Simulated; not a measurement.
Run report: Zr₂O, single-point calculation

Zr₂O (P312, 18 atoms in the cell), computed with DFT PBEsol, scalar-relativistic, plane waves, PAW, no spin polarisation.

The structure derives from a Materials Project entry. Figures and captions count atoms from 1; the log counts them from 0 in places.

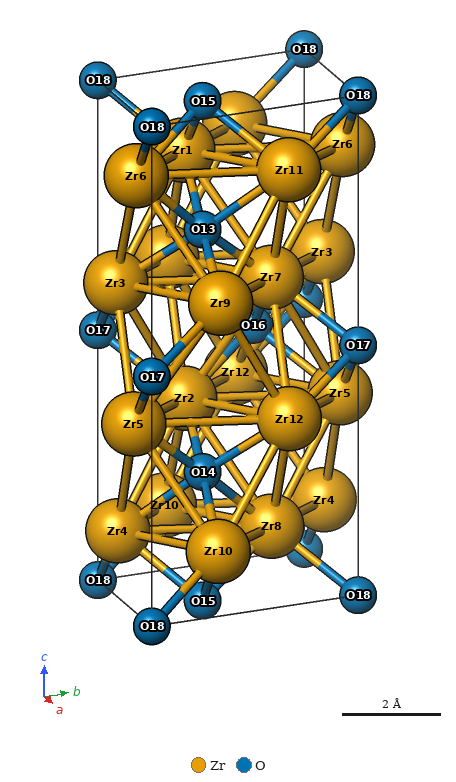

**Figure 1.** The structure as given in the input (ball-and-stick view of the cell of the calculation, seen slightly off an axis; atoms are numbered from 1 in the order of the input). An atom can appear more than once, as a periodic image. Near neighbours in the periodic cell (some may lie outside the picture): Zr has 3 O at 2.24 to 2.30 Å and 12 Zr at 3.15 to 3.35 Å; O has 6 Zr at 2.24 to 2.30 Å.

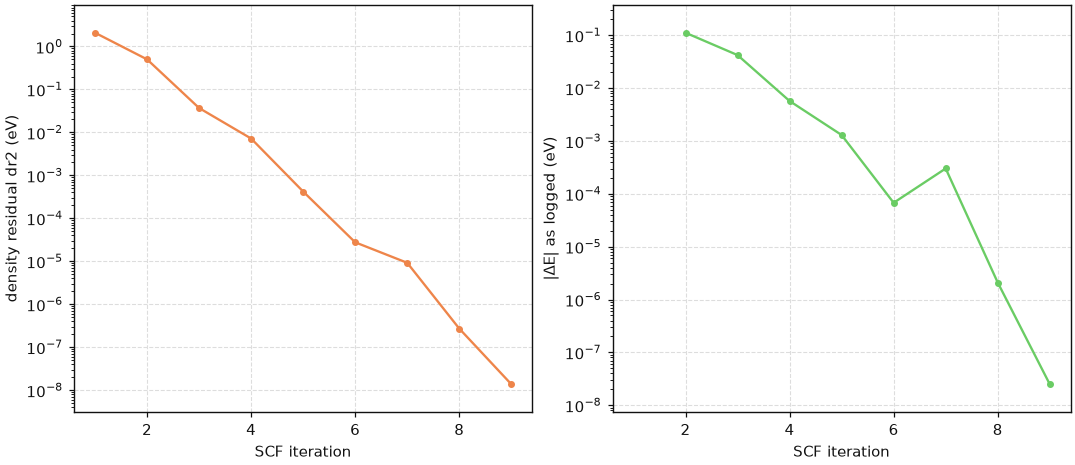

**Figure 2.** Convergence of the self-consistent field: density residual dr2 and size of the energy change against the SCF iteration. The residual falls at every step.

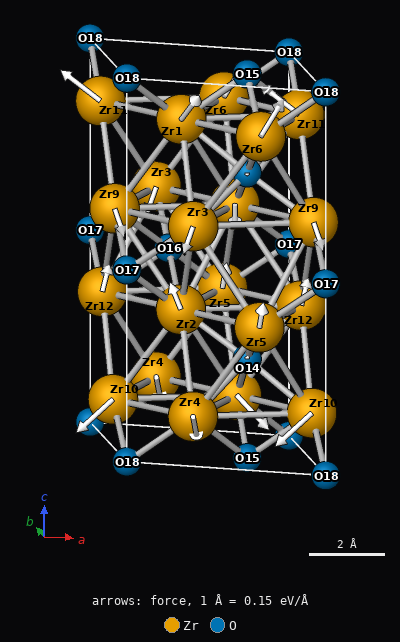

**Figure 3.** Forces on the atoms as white arrows (ball-and-stick view of the cell of the calculation, seen slightly off an axis; atoms are numbered from 1 in the order of the input). The largest act on Zr1, Zr4, Zr6, Zr8, Zr10, Zr11 (0.21 eV/Å); Zr2, Zr3, Zr5, Zr7, Zr9, Zr12 (0.12 eV/Å). The geometry is not a stationary point of this energy.

The input that produced these results follows, with the program's output.

### The input
```yaml
crystal:
  lattice:
    - [5.6503130771, 0.0, 0.0]
    - [-2.8251565385, 4.8933146641, 0.0]
    - [0.0, 0.0, 10.4325080001]
  atoms:
    - { symbol: Zr, position: [0.33421772, 0.32470917, 0.87112943] }
    - { symbol: Zr, position: [0.33361675, 0.3337104, 0.37414318] }
    - { symbol: Zr, position: [0.33361675, 0.99990634, 0.62585682] }
    - { symbol: Zr, position: [0.33421772, 0.00950854, 0.12887057] }
    - { symbol: Zr, position: [0.6662896, 0.99990634, 0.37414318] }
    - { symbol: Zr, position: [0.67529083, 0.00950854, 0.87112943] }
    - { symbol: Zr, position: [0.6662896, 0.66638325, 0.62585682] }
    - { symbol: Zr, position: [0.67529083, 0.66578228, 0.12887057] }
    - { symbol: Zr, position: [9.366e-05, 0.3337104, 0.62585682] }
    - { symbol: Zr, position: [0.99049146, 0.32470917, 0.12887057] }
    - { symbol: Zr, position: [0.99049146, 0.66578228, 0.87112943] }
    - { symbol: Zr, position: [9.366e-05, 0.66638325, 0.37414318] }
    - { symbol: O, position: [0.66666667, 0.33333333, 0.7425224] }
    - { symbol: O, position: [0.66666667, 0.33333333, 0.2574776] }
    - { symbol: O, position: [0.66666667, 0.33333333, 0.0] }
    - { symbol: O, position: [0.33333333, 0.66666667, 0.5] }
    - { symbol: O, position: [0.0, 0.0, 0.5] }
    - { symbol: O, position: [0.0, 0.0, 0.0] }
basis:
  ecutwfc: 420
kpoints:
  mp_grid: { grid: [6, 6, 2] }
hamiltonian:
  xc: pbesol
scf:
  occupations: { method: gaussian, width: 0.1 }
output:
  forces: true
  stress: true
  eigenvalues: true
```

Command:
```bash
dft run input.yaml --threads 4 --pin off --max-ram 10240MiB --backend cpu --events-out ev --progress --plain --runs-dir out
```

### What the program printed
```
Engine: dft, x86_64-unknown-linux-gnu
Pseudopotentials: kind: paw
Pseudopotential: Zr, paw, valence charge 12, recommended cutoff 420 eV (normal), Zr.paw
Pseudopotential: O, paw, valence charge 6, recommended cutoff 420 eV (normal), O.paw
Functional definition: PBEsol
  exchange = pbesol_x
  correlation = pbesol_c
Crystal: 18 atoms, lattice volume = 288.446 Å³
Basis set: ecut = 420 eV, 5675 PW (Γ), exchange–correlation on 80×80×144 points (8 copies of the dense FFT grid, shifted against one another)
Bands: 108, of which v1, the nominal top of the filled ones, is band 90 counted from 1 (89 counted from 0)
Symmetry: 6 space group operations
Space group: P312 (ITA 149), of the structure as read, at distance tolerance 6.6e-5 Å
k-points: 14 of 72 (time reversal used)
Non-local potential: Zr, projectors of the file, l = 0: 3, l = 1: 2, l = 2: 2, l = 3: 2
Non-local potential: O, projectors of the file, l = 0: 2, l = 1: 2, l = 2: 1
PAW form: soft (Blöchl's): semilocal exchange-correlation on the pseudo side does not see the compensation charge
PAW frozen core: Zr, regenerated for the run's functional, and the local potential with it (the file was generated under x = pbe(κ = 0.804, μ = 0.2195149727645171), c = pbe(β = 0.06672455060314922))
PAW frozen core: O, regenerated for the run's functional, and the local potential with it (the file was generated under x = pbe(κ = 0.804, μ = 0.2195149727645171), c = pbe(β = 0.06672455060314922))
PAW one-centre angular grid: Zr, 590 points (default); XC on 64 Gauss nodes
PAW one-centre angular grid: O, 110 points (default); XC on 64 Gauss nodes
Initial density: superposition of atomic densities (neutral atoms: chi_scale 0, normalization atom), corrected by the library's trained network
Initial wavefunctions: pseudopotential atomic-orbital guess
Functional: x = pbesol(κ = 0.804, μ = 0.12345679012345678), c = pbesol(β = 0.046)
SCF iter   1: F=—  HF=-52927.558882 eV  |F-HF|=—  |Δ(HF+E_count)|=         —  Δρ=9.89e-3  dr2=2.09e0  ethr=1.77e-3  ⟨swp⟩=5.9  Hψ=5987  notcnv=0
preconditioner: auto → Kerker (q_TF=auto, 2.522 Å⁻¹)  [metal: Δε(μ)=0.022 eV  Ē_g=5.683 eV  σ=0.100 eV  W_gap=0.12  n_scr=68 (ndim 8)  ℏωp=18.6 eV  f_vac=0.000  D(μ)=9.88/eV (n_scr^D=68)]
SCF iter   2: F=—  HF=-52927.446468 eV  |F-HF|=—  |Δ(HF+E_count)|=   1.12e-1  Δρ=5.11e-3  dr2=5.02e-1  ethr=1.16e-3  ⟨swp⟩=1.0  Hψ=1750  notcnv=0  defer=1
SCF iter   3: F=—  HF=-52927.404120 eV  |F-HF|=—  |Δ(HF+E_count)|=   4.23e-2  Δρ=2.51e-3  dr2=3.70e-2  ethr=2.79e-4  ⟨swp⟩=2.0  Hψ=1484  notcnv=0  defer=1
SCF iter   4: F=—  HF=-52927.398399 eV  |F-HF|=—  |Δ(HF+E_count)|=   5.72e-3  Δρ=1.16e-3  dr2=7.21e-3  ethr=2.05e-5  ⟨swp⟩=2.0  Hψ=1984  notcnv=0  defer=11
SCF iter   5: F=—  HF=-52927.397095 eV  |F-HF|=—  |Δ(HF+E_count)|=   1.30e-3  Δρ=3.23e-4  dr2=4.21e-4  ethr=4.01e-6  ⟨swp⟩=2.0  Hψ=1981  notcnv=0  defer=31
SCF iter   6: F=—  HF=-52927.397027 eV  |F-HF|=—  |Δ(HF+E_count)|=   6.78e-5  Δρ=8.76e-5  dr2=2.77e-5  ethr=2.34e-7  ⟨swp⟩=2.0  Hψ=1787  notcnv=0  defer=37
SCF iter   7: F=—  HF=-52927.397329 eV  |F-HF|=—  |Δ(HF+E_count)|=   3.02e-4  Δρ=6.63e-5  dr2=9.23e-6  ethr=1.54e-8  ⟨swp⟩=2.0  Hψ=2060  notcnv=0  defer=129
SCF iter   8: F=—  HF=-52927.397327 eV  |F-HF|=—  |Δ(HF+E_count)|=   2.10e-6  Δρ=1.03e-5  dr2=2.72e-7  ethr=5.13e-9  ⟨swp⟩=2.0  Hψ=1954  notcnv=0  defer=129
SCF iter   9: F=-52927.397327 eV  HF=-52927.397327 eV  |F-HF|=5.63e-9  |Δ(HF+E_count)|=   2.50e-8  Δρ=2.25e-6  dr2=1.38e-8  ethr=5.56e-11  ⟨swp⟩=11.8  Hψ=5643  notcnv=0
SCF 1 converged in 9 iterations: F = -52927.397327 eV  dr2 = 1.38e-8
  greatest PAW one-centre occupation: 0.996 electrons in one spin orbital (limit 2), on the Zr atom at site 10 (counted from 0), in its partial waves of l = 0
SCF converged after 9 iterations
Free energy (F): -52927.397327 eV
Harris-Foulkes:  -52927.397327 eV  (|F-HF|=5.63e-9)
Internal energy: -52927.345279 eV  (E = F + TS)
E sigma→0 (E₀):  -52927.371303 eV
Entropy (-TS):   -0.052048 eV (-2.892 meV/atom)
Fermi energy:    15.385740 eV
--- Per-component energies (eV) ---
  E_band       = -900.652877
  E_kinetic    = 5059.281634
  E_local      = -9052.499018  (includes V_loc(G=0)·N_el)
  E_nonlocal   = 1261.462946
  E_hartree    = 2938.801775
  E_xc         = -2371.368454
  E_vxc        = -2857.107023  (∫ρ·V_xc dr)
  E_paw        = -35712.619539  (= ΣΔE_a)
  E_vpaw       = -1189.408867  (= ΣTr[D̂ρ^β])
  E_aug_tail   = 0.014845  (compensation charges beyond the density's cutoff)
  E_ewald      = -15052.619841
  E_core_change = 2.200373  (= ΣΔE_core)
  E_smearing   = -0.052048  (= −TS)
  E_closure    = -0.000000  (closes the sum)
  Σ components = -52927.397327   (vs F -52927.397327, Δ=0.00e0)
--- Forces (eV/Å), atoms counted from 1 ---
  atom   1  Zr     0.11855438    -0.11368473     0.12653209
  atom   2  Zr    -0.04575215    -0.00915417     0.11373178
  atom   3  Zr    -0.03080382    -0.03504544    -0.11373178
  atom   4  Zr    -0.03917667     0.15951347    -0.12653209
  atom   5  Zr     0.03080382    -0.03504544     0.11373178
  atom   6  Zr     0.03917667     0.15951347     0.12653209
  atom   7  Zr    -0.01494833     0.04419961    -0.11373178
  atom   8  Zr     0.15773105    -0.04582874    -0.12653209
  atom   9  Zr     0.04575215    -0.00915417    -0.11373178
  atom  10  Zr    -0.11855438    -0.11368473    -0.12653209
  atom  11  Zr    -0.15773105    -0.04582874     0.12653209
  atom  12  Zr     0.01494833     0.04419961     0.11373178
  atom  13  O      0.00000000     0.00000000    -0.01556381
  atom  14  O     -0.00000000     0.00000000     0.01556381
  atom  15  O      0.00000000     0.00000000     0.00000000
  atom  16  O      0.00000000     0.00000000     0.00000000
  atom  17  O      0.00000000    -0.00000000     0.00000000
  atom  18  O     -0.00000000     0.00000000     0.00000000
  max |Σ_I F_I| component: 5.72e-17 eV/Å
--- Stress (GPa, compression-positive) ---
       -4.638268      -0.000000      -0.000000
        0.000000      -4.638268       0.000000
       -0.000000       0.000000      -4.487378
  P = ⅓ Tr σ = -4.5880 GPa (-45.880 kbar)
--- Band table (eV; the first three rows and the last of 14) ---
  k-point 0: bands = ["-33.7571", "-33.6947", "-33.6247", "-33.6247", "-33.6164", "-33.6164", "-33.5745", "-33.5020", "-33.4545", "-33.4545", "-33.4525", "-33.4525", "-12.7821", "-12.4106", "-12.3701", "-12.2488", "-12.1797", "-12.1797", "-12.0993", "-12.0358", "-12.0358", "-11.9154", "-11.9154", "-11.9154", "-11.8467", "-11.8467", "-11.8072", "-11.7955", "-11.7189", "-11.7189", "-11.7023", "-11.7009", "-11.6529", "-11.6529", "-11.6079", "-11.5454", "-11.5454", "-11.4527", "-11.4527", "-11.3983", "-11.3983", "-11.3701", "-11.3701", "-11.2651", "-11.2556", "-11.2556", "-11.2187", "-11.2187", "-5.4067", "-4.8562", "-4.8162", "-4.7882", "-4.6400", "-4.2795", "7.3533", "7.6367", "7.6367", "8.2235", "8.3400", "8.3400", "8.3576", "8.3914", "8.3914", "8.6348", "8.6348", "8.6418", "8.8480", "8.8480", "8.9579", "9.2887", "9.2887", "9.6497", "11.2015", "12.9742", "13.0468", "13.6070", "13.8439", "13.8439", "14.0762", "14.1991", "14.1991", "14.4074", "14.4852", "14.4852", "14.6809", "14.9665", "14.9706", "14.9706", "15.0844", "15.0844", "15.4345", "15.4345", "15.6963", "15.7006", "16.1841", "16.1841", "16.5196", "16.5196", "16.8577", "16.8577", "16.9619", "16.9619", "17.0341", "17.1710", "17.2699", "17.2699", "17.5692", "17.5692"]
  k-point 1: bands = ["-33.7545", "-33.6999", "-33.6247", "-33.6247", "-33.6164", "-33.6164", "-33.5695", "-33.5044", "-33.4545", "-33.4545", "-33.4525", "-33.4525", "-12.6483", "-12.6457", "-12.3829", "-12.1185", "-12.1151", "-12.1151", "-12.0817", "-12.0817", "-12.0688", "-12.0064", "-11.9873", "-11.9873", "-11.8573", "-11.8573", "-11.8302", "-11.7772", "-11.6853", "-11.6762", "-11.6762", "-11.6574", "-11.5875", "-11.5875", "-11.5537", "-11.5537", "-11.5383", "-11.4468", "-11.4468", "-11.4284", "-11.4284", "-11.3779", "-11.3779", "-11.3474", "-11.2589", "-11.2589", "-11.2196", "-11.2196", "-5.2640", "-5.1825", "-4.8048", "-4.6412", "-4.5516", "-4.3413", "7.4056", "7.8051", "7.8051", "7.9342", "7.9449", "7.9449", "8.4591", "8.4591", "8.5851", "8.7645", "8.7645", "8.7877", "8.9571", "9.0225", "9.0225", "9.1459", "9.1459", "9.4390", "11.7691", "11.8915", "13.6882", "13.8303", "13.9329", "13.9329", "13.9623", "14.2101", "14.2216", "14.2216", "14.3790", "14.3790", "14.6629", "14.6629", "14.8125", "14.8282", "15.3555", "15.3555", "15.4701", "15.4701", "15.5351", "15.8140", "16.1755", "16.1755", "16.5403", "16.5403", "16.8589", "16.8589", "17.1442", "17.1563", "17.1563", "17.3902", "17.3902", "17.5519", "17.5519", "17.6862"]
  k-point 2: bands = ["-33.7480", "-33.6880", "-33.6336", "-33.6300", "-33.6180", "-33.6170", "-33.5664", "-33.4968", "-33.4653", "-33.4624", "-33.4499", "-33.4497", "-12.7467", "-12.4354", "-12.4267", "-12.2977", "-12.2316", "-12.1158", "-12.0472", "-12.0301", "-12.0020", "-11.9843", "-11.9322", "-11.9271", "-11.8017", "-11.7944", "-11.7789", "-11.7686", "-11.7343", "-11.7314", "-11.6844", "-11.6606", "-11.6094", "-11.6034", "-11.5567", "-11.5476", "-11.5371", "-11.4912", "-11.4772", "-11.4338", "-11.4104", "-11.3878", "-11.3812", "-11.2916", "-11.2891", "-11.2667", "-11.2552", "-11.2259", "-5.3272", "-4.8606", "-4.8106", "-4.7919", "-4.6474", "-4.3368", "7.4100", "7.7026", "7.7258", "8.1309", "8.1507", "8.3250", "8.3535", "8.4320", "8.4449", "8.6103", "8.6145", "8.6874", "8.8341", "8.8823", "9.0207", "9.2160", "9.2247", "9.6456", "11.5012", "13.0388", "13.0418", "13.4039", "13.7409", "13.8411", "13.8448", "14.0798", "14.0915", "14.2213", "14.2823", "14.5421", "14.6225", "14.7839", "14.8947", "14.9144", "15.0231", "15.1046", "15.3846", "15.4012", "15.7541", "15.9582", "16.2865", "16.3018", "16.5641", "16.5662", "16.7092", "16.7126", "16.9496", "17.0739", "17.1811", "17.2889", "17.3989", "17.4386", "17.6247", "17.8904"]
  k-point 13: bands = ["-33.6840", "-33.6776", "-33.6584", "-33.6470", "-33.6410", "-33.6289", "-33.5025", "-33.5014", "-33.5011", "-33.4631", "-33.4613", "-33.4607", "-12.5616", "-12.4605", "-12.4301", "-12.3350", "-12.3058", "-12.2101", "-12.0972", "-12.0422", "-11.9535", "-11.9471", "-11.9256", "-11.8523", "-11.8436", "-11.8427", "-11.8118", "-11.7210", "-11.7162", "-11.7058", "-11.6570", "-11.6282", "-11.5823", "-11.5677", "-11.5514", "-11.5265", "-11.5086", "-11.5071", "-11.4938", "-11.4636", "-11.4220", "-11.3766", "-11.3562", "-11.3557", "-11.3307", "-11.3128", "-11.2580", "-11.2523", "-4.9011", "-4.8570", "-4.8525", "-4.7850", "-4.6867", "-4.6652", "7.5728", "7.7868", "7.8831", "7.9113", "8.0148", "8.0867", "8.4397", "8.4810", "8.5038", "8.7096", "8.7553", "8.7799", "8.7854", "8.9759", "8.9907", "9.0216", "9.0495", "9.5283", "12.9135", "12.9149", "12.9676", "13.1016", "13.2685", "13.5727", "13.5832", "13.6447", "13.7468", "13.7593", "13.7958", "13.8406", "14.3429", "14.5867", "14.6744", "14.8159", "14.9942", "15.0272", "15.2491", "15.6332", "16.0191", "16.3398", "16.5326", "16.6259", "16.7589", "16.9278", "17.1064", "17.1369", "17.2327", "17.7049", "17.7660", "17.8997", "18.0281", "18.1710", "18.2368", "18.2582"]
```

### Key numbers

| quantity | value |
| --- | --- |
| outcome | converged |
| space group (tolerance 0.01 Å) | P312 (149) |
| electrons treated | 180 |
| free energy | −52927.3973 eV |
| Fermi energy | 15.386 eV |
| gap on the k-point mesh | none (metallic) |
| pressure | −4.59 GPa |
| largest force (length of the vector) | 0.207 eV/Å |
| hardware | 4 threads of Oxide Virtual Turin-like (Zen 5), 32 GiB of memory available, shared host |
| wall time | 10 s (CPU time 29 s) |
| peak memory | 1 GiB |
